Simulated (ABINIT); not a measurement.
## SrMg2Bi2 (P-3m1): G0W0 with ABINIT, start to end

Aim: the G0W0 gap of SrMg2Bi2 (P-3m1) on PBEsol, step by step.

Calculated with ABINIT 10.8.3; PBEsol and many-body steps on it, plane waves.

### 1. Set-up

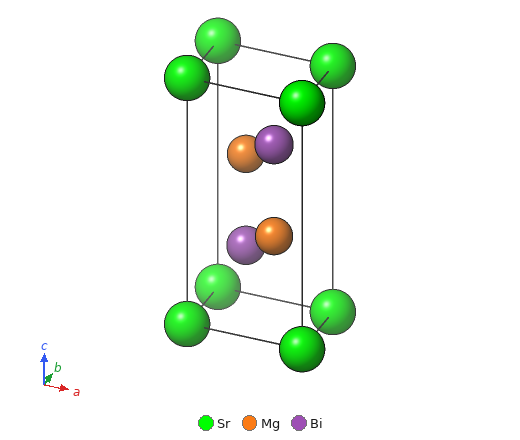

The cell as given, slightly off an axis (strontium green, magnesium orange, bismuth purple). Some periodic images of atoms are drawn too.

The cell and positions are those that the Materials Project relaxed with its own functionals (PBE, PBE+U or r2SCAN), kept fixed. Spin-orbit coupling is left out unless a step names it.

### 2. Ground state

This step: ABINIT 10.8.3; DFT, PBEsol, plane waves, norm-conserving pseudopotentials.

The ground-state density comes first.

The input, run.abi:

```
acell 3*1.0 Angstrom
rprim 
  4.829713290037 -0.000000000009 0.000000000000
  -2.414856645011 4.182654402172 0.000000000000
  0.000000000000 0.000000000000 7.982888130000
ntypat 3
znucl 38 12 83
natom 5
typat 1 2 2 3 3
xred 
  0.000000000000 0.000000000000 0.000000000000
  0.666666666667 0.333333333333 0.375044160000
  0.333333333333 0.666666666667 0.624955840000
  0.666666666667 0.333333333333 0.746734860000
  0.333333333333 0.666666666667 0.253265140000
pp_dirpath "pseudos"
pseudos "Sr.upf, Mg.upf, Bi.upf"
ecut 38
ngkpt 6 6 4
nshiftk 1
shiftk 0 0 0
kptopt 1
chksymbreak 0
nband 44
occopt 1
tolvrs 1e-10
nstep 60
prtwf 0
optforces 0
optstress 0
indata_prefix "in"
outdata_prefix "out"
tmpdata_prefix "tmp"
```

The run is started by

```bash
> OMP_NUM_THREADS=1 mpirun -n 8 abinit run.abi > log
```

Numbers of over 12 decimals in the logs are rounded to 6 here.

Output:

```text
.Version 10.8.3 of ABINIT. v10.8.2 released Aug 2026.

 Symmetries : space group P-3 m 1 (#164); Bravais hP (primitive hexag.)
================================================================================
 Values of the parameters that define the memory need of the present run
     intxc =       0    ionmov =       0      iscf =       7    lmnmax =       6
     lnmax =       6     mgfft =      90  mpssoang =       3    mqgrid =    4187
     natom =       5  nloc_mem =       1    nspden =       1   nspinor =       1
    nsppol =       1      nsym =      12    n1xccc =    2501    ntypat =       3
    occopt =       1   xclevel =       2
-    mband =          44        mffmem =           1         mkmem =           3
       mpw =       12204          nfft =      262440          nkpt =          24
================================================================================
  Rough estimation (10% accuracy) of disk space for files :
================================================================================

--------------------------------------------------------------------------------
------------- Echo of variables that govern the present computation ------------
--------------------------------------------------------------------------------
 -outvars: echo values of preprocessed input variables --------
            acell      1.8897261259E+00  1.8897261259E+00  1.8897261259E+00 Bohr

      chksymbreak           0
             ecut      3.80000000E+01 Hartree
-          fftalg         312

              ixc     -116133
              kpt      0.00000000E+00  0.00000000E+00  0.00000000E+00
                       1.66666667E-01  0.00000000E+00  0.00000000E+00
                       3.33333333E-01  0.00000000E+00  0.00000000E+00
                       5.00000000E-01  0.00000000E+00  0.00000000E+00
                       1.66666667E-01  1.66666667E-01  0.00000000E+00
                       3.33333333E-01  1.66666667E-01  0.00000000E+00
                       3.33333333E-01  3.33333333E-01  0.00000000E+00
                       0.00000000E+00  0.00000000E+00  2.50000000E-01
                       1.66666667E-01  0.00000000E+00  2.50000000E-01
   [... 13 further rows ...]
                       3.33333333E-01  1.66666667E-01  5.00000000E-01
                       3.33333333E-01  3.33333333E-01  5.00000000E-01
         kptrlatt        6    0    0      0    6    0      0    0    4
          kptrlen      5.47610123E+01
P           mkmem           3
            natom           5
            nband          44
            ngfft          54      54      90
             nkpt          24
            nstep          60
             nsym          12
           ntypat           3
              occ      2.000000  2.000000  2.000000  2.000000  2.000000  2.000000
                       2.000000  2.000000  2.000000  2.000000  2.000000  2.000000
                       2.000000  2.000000  2.000000  2.000000  2.000000  2.000000
                       2.000000  2.000000  2.000000  2.000000  2.000000  2.000000
                       2.000000  2.000000  2.000000  2.000000  2.000000  2.000000
                       2.000000  2.000000  2.000000  2.000000  2.000000  2.000000
                       2.000000  2.000000  0.000000  0.000000  0.000000  0.000000
                       0.000000  0.000000
        optforces           0
        optstress           0
            prtwf           0
            rprim      4.8297132900E+00 -9.0000000000E-12  0.0000000000E+00
[...]
spgroup         164

           tolvrs      1.00000000E-10

             xred      0.0000000000E+00  0.0000000000E+00  0.0000000000E+00
[...]
znucl       38.00000   12.00000   83.00000

================================================================================

 chkinp: Checking input parameters for consistency.

================================================================================
== DATASET  1 ==================================================================
-   mpi_nproc: 8, omp_nthreads: 1 (-1 if OMP is not activated)

--- !DatasetInfo
iteration_state: {dtset: 1, }
dimensions: {natom: 5, nkpt: 24, mband: 44, nsppol: 1, nspinor: 1, nspden: 1, mpw: 12204, }
cutoff_energies: {ecut:  38.0, pawecutdg:  -1.0, }
electrons: {nelect:   7.60000000E+01, charge:   0.00000000E+00, occopt:   1.00000000E+00, tsmear:   1.00000000E-02, }

 Real(R)+Recip(G) space primitive vectors, cartesian coordinates (Bohr,Bohr^-1):
 R(1)=  9.1268354  0.0000000  0.0000000  G(1)=  0.1095670  0.0632585  0.0000000
 R(2)= -4.5634177  7.9040713  0.0000000  G(2)=  0.0000000  0.1265171  0.0000000
 R(3)=  0.0000000  0.0000000 15.0854723  G(3)=  0.0000000  0.0000000  0.0662889
 Unit cell volume ucvol=  1.0882533E+03 bohr^3
 Angles (23,13,12)=  9.00000000E+01  9.00000000E+01  1.20000000E+02 degrees

 getcut: wavevector=  0.0000  0.0000  0.0000  ngfft=  54  54  90
         ecut(hartree)=     38.000   => boxcut(ratio)=   2.13263

--- Pseudopotential description ------------------------------------------------
- Sr Generated using ONCVPSP code by D. R. Hamann
- 38.00000  10.00000  180301                  znucl, zion, pspdat
12 -116133 2 -1 1834                          pspcod,pspxc,lmax,lloc,mmax
     nproj     2     2     2
  pspatm : epsatm=   12.48409843
         --- l  ekb(1:nproj) -->
[...]
pspatm: atomic psp has been read  and splines computed

- Mg Generated using ONCVPSP code by D. R. Hamann
- 12.00000  10.00000  180301                  znucl, zion, pspdat
12 -116133 1 -1 1510                          pspcod,pspxc,lmax,lloc,mmax
     nproj     2     2     0
  pspatm : epsatm=    9.18226799
         --- l  ekb(1:nproj) -->
[...]
pspatm: atomic psp has been read  and splines computed

- Bi Generated using ONCVPSP code by D. R. Hamann
- 83.00000  23.00000  180301                  znucl, zion, pspdat
12 -116133 2 -1 1472                          pspcod,pspxc,lmax,lloc,mmax
     nproj     2     2     2
  pspatm : epsatm=   28.42398882
         --- l  ekb(1:nproj) -->
[...]
pspatm: atomic psp has been read  and splines computed

   6.66494252E+03                                ecore*ucvol(ha*bohr**3)
--------------------------------------------------------------------------------

_setup2: Arith. and geom. avg. npw (full set) are   12172.826   12172.817

================================================================================

--- !BeginCycle
iteration_state: {dtset: 1, }
solver: {iscf: 7, nstep: 60, nline: 4, wfoptalg: 0, }
tolerances: {tolvrs: 1.00E-10, }

     iter   Etot(hartree)      deltaE(h)  residm     vres2
 ETOT  1  -615.95728288479    -6.160E+02 4.201E-01 6.859E+02
 ETOT  2  -617.00040706084    -1.043E+00 1.070E-02 3.358E+01
 ETOT  3  -617.00649402964    -6.087E-03 1.679E-03 5.766E+00
 ETOT  4  -617.00689859569    -4.046E-04 1.487E-03 3.537E-01
 ETOT  5  -617.00692372340    -2.513E-05 9.356E-04 6.319E-02
 ETOT  6  -617.00692595285    -2.229E-06 9.598E-04 9.115E-03
 ETOT  7  -617.00692625209    -2.992E-07 3.232E-04 1.042E-03
 ETOT  8  -617.00692628877    -3.668E-08 6.436E-04 1.720E-05
 ETOT  9  -617.00692628960    -8.301E-10 1.290E-04 1.160E-07
 ETOT 10  -617.00692628964    -3.672E-11 2.193E-04 5.280E-09
 ETOT 11  -617.00692628959     4.638E-11 6.441E-05 2.164E-09
 ETOT 12  -617.00692628960    -7.276E-12 1.271E-04 6.621E-11

 At SCF step   12       vres2   =  6.62E-11 < tolvrs=  1.00E-10 =>converged.

--- !ResultsGS
iteration_state: {dtset: 1, }
comment   : Summary of ground state results
lattice_vectors:
- [  9.1268354,  -0.0000000,   0.0000000, ]
- [ -4.5634177,   7.9040713,   0.0000000, ]
- [  0.0000000,   0.0000000,  15.0854723, ]
lattice_lengths: [   9.12684,    9.12684,   15.08547, ]
lattice_angles: [ 90.000,  90.000, 120.000, ] # degrees, (23, 13, 12)
lattice_volume:   1.0882533E+03
convergence: {deltae: -7.276E-12, res2:  6.621E-11, residm:  1.271E-04, diffor:  0.000E+00, }
etotal    :  -6.17006926E+02
entropy   :   0.00000000E+00
fermie    :   2.11997250E-01
cartesian_stress_tensor: null
pressure_GPa: null
xred      :
- [  0.0000E+00,   0.0000E+00,   0.0000E+00, Sr]
- [  6.6667E-01,   3.3333E-01,   3.7504E-01, Mg]
- [  3.3333E-01,   6.6667E-01,   6.2496E-01, Mg]
- [  6.6667E-01,   3.3333E-01,   7.4673E-01, Bi]
- [  3.3333E-01,   6.6667E-01,   2.5327E-01, Bi]
cartesian_forces: null
force_length_stats: {min: null, max: null, mean: null, }

 Integrated electronic density in atomic spheres:
 ------------------------------------------------
 Atom  Sphere_radius  Integrated_density
[...]
================================================================================

 ----iterations are completed or convergence reached----

 Mean square residual over all n,k,spin=   28.739E-08; max=  12.706E-05
 reduced coordinates (array xred) for    5 atoms
       0.000000000000      0.000000000000      0.000000000000
       0.666666666667      0.333333333333      0.375044160000
       0.333333333333      0.666666666667      0.624955840000
       0.666666666667      0.333333333333      0.746734860000
       0.333333333333      0.666666666667      0.253265140000
 rms dE/dt=  0.0000E+00; max dE/dt=  0.0000E+00; dE/dt below (all hartree)
    1       0.000000000000      0.000000000000      0.000000000000
    2       0.000000000000      0.000000000000      0.000000000000
    3       0.000000000000      0.000000000000      0.000000000000
    4       0.000000000000      0.000000000000      0.000000000000
    5       0.000000000000      0.000000000000      0.000000000000

 cartesian coordinates (angstrom) at end:
    1      0.000000     0.000000     0.000000
    2      2.414857     1.394218     2.993936
    3      5e-12     2.788436     4.988953
    4      2.414857     1.394218     5.961101
    5      5e-12     2.788436     2.021787
 length scales=  1.889726125908  1.889726125908  1.889726125908 bohr
              =  1.000000000000  1.000000000000  1.000000000000 angstroms
 prteigrs : about to open file out_EIG
 Fermi (or HOMO) energy (hartree) =   0.21200   Average Vxc (hartree)=  -0.33325
 Eigenvalues (hartree) for nkpt=  24  k points:
 kpt#   1, nband= 44, wtk=  0.00694, kpt=  0.0000  0.0000  0.0000 (reduced coord)
  -5.39011   -5.39011   -3.11256   -3.11256   -3.11248   -3.11248   -3.11248   -3.11248
  -2.57821   -2.57819   -1.36368   -1.36368   -1.36361   -1.36357   -1.36357   -1.36350
  -1.09768   -0.58851   -0.58851   -0.58847   -0.58847   -0.58803   -0.58801   -0.58721
  -0.58721   -0.58715   -0.58715   -0.43837   -0.43629   -0.43629   -0.18507   -0.16219
   0.06655    0.17401    0.17401    0.21113    0.21200    0.21200    0.22702    0.24602
   0.29641    0.31255    0.31255    0.32858
 prteigrs : prtvol=0 or 1, do not print more k-points.

--- !EnergyTerms
iteration_state     : {dtset: 1, }
comment             : Components of total free energy in Hartree
kinetic             :  2.06743076640819E+02
hartree             :  2.10369689576651E+02
xc                  : -9.47932653484247E+01
Ewald energy        : -2.93327259240987E+02
psp_core            :  6.12444065559811E+00
local_psp           : -6.47265275001307E+02
non_local_psp       : -4.85833357194544E+00
total_energy        : -6.17006926289596E+02
total_energy_eV     : -1.67896137877117E+04
band_energy         : -1.01182845487087E+02

== END DATASET(S) ==============================================================
================================================================================

 -outvars: echo values of variables after computation  --------
           etotal     -6.1700692629E+02
            nband          44
             nkpt          24
          spgroup         164
 [... the other variables as echoed above ...]

 Calculation completed.
```

Run time: 93 s. Hardware: 8 MPI ranks of Arm Neoverse V1, shared host; peak memory 1.1 GiB; 12 min of CPU time.

This step gave:

- total energy: -16789.6138 eV
- gap: 0.4087 eV
- k of the valence top: 0, 0, 0
- k of the conduction bottom: 0, 0, 0
- least direct gap: 0.4087 eV

The gap is direct, at Γ.

[end of part 1 of 3]

[Paths, hosts, dates, memory and timing lines, banners, echoed tables and standing remarks are left out of the program output.]

[Logs are printed without paths, hosts, clocks, repeated set-up lines and the standing remarks that a program may print on its own settings, such as how far it seeks lower states.]

[Runs of the session that timed out or met a known fault of the program may be left out.]

[Hosts, paths, dates, database ids (printed as entryN), source tags and the programs' standing remarks are cut or masked in the printed files.]

[G0W0 gaps are taken among the corrected bands and points alone; a level outside them can change the order at an edge.]

[Where the unnamed code stands beside ABINIT at settings called matched, ABINIT's density can come from a denser mesh and the files from another edition; pairs whose starting gaps differed by over 0.03 eV were left out, so agreement reads better than it is.]
